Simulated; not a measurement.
System: EuSiPd, space group P2_13, 12 atoms in the cell.

```cif
data_structure
_symmetry_space_group_name_H-M 'P2_13'
_symmetry_Int_Tables_number 198
_cell_length_a 6.4586
_cell_length_b 6.4586
_cell_length_c 6.4586
_cell_angle_alpha 90.000
_cell_angle_beta 90.000
_cell_angle_gamma 90.000
_cell_volume 269.42
loop_
_atom_site_label
_atom_site_type_symbol
_atom_site_symmetry_multiplicity
_atom_site_Wyckoff_symbol
_atom_site_fract_x
_atom_site_fract_y
_atom_site_fract_z
_atom_site_occupancy
Eu1 Eu 4 a 0.87613 0.37613 0.12387 1
Pd1 Pd 4 a 0.58685 0.08685 0.41315 1
Si1 Si 4 a 0.16801 0.66801 0.83199 1
```

Level of theory: DFT PBEsol, scalar-relativistic, plane waves, PAW, spin-polarised, 4×4×4 k mesh.

How will the Eu f shell be filled?

Counting eigenvalues over 0.6 as filled, Eu has 7 filled f states (f⁷), 7 up and 0 down; the eigenvalues sum to 6.8.

The run may have settled in a state above the lowest, so this need not be the ground state. The k mesh is coarse for this system. Spin-orbit coupling is left out, which matters for Eu. Open shells can settle in several states, and this one need not be the lowest.

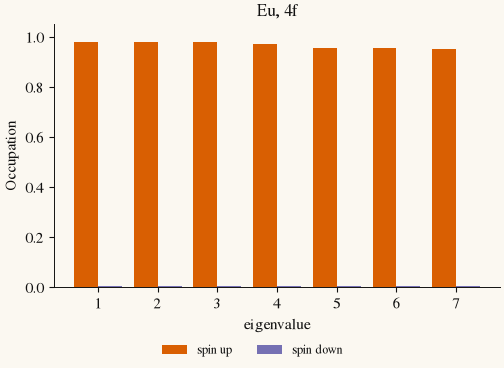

Eigenvalues of the local occupation matrix of the f shell (Löwdin-orthogonalised atomic projectors).

Run time: the PBEsol single point behind this (12 atoms in its input) needed 23 s (wall time) on 8 threads of Arm Neoverse V1, with a peak memory of 1.6 GiB. The command was `dft run input.yaml --threads 8 --pin off --max-ram 14336MiB --backend cpu --events-out ev --progress --plain --runs-dir out`. The host was shared with other jobs. The program was a development build.
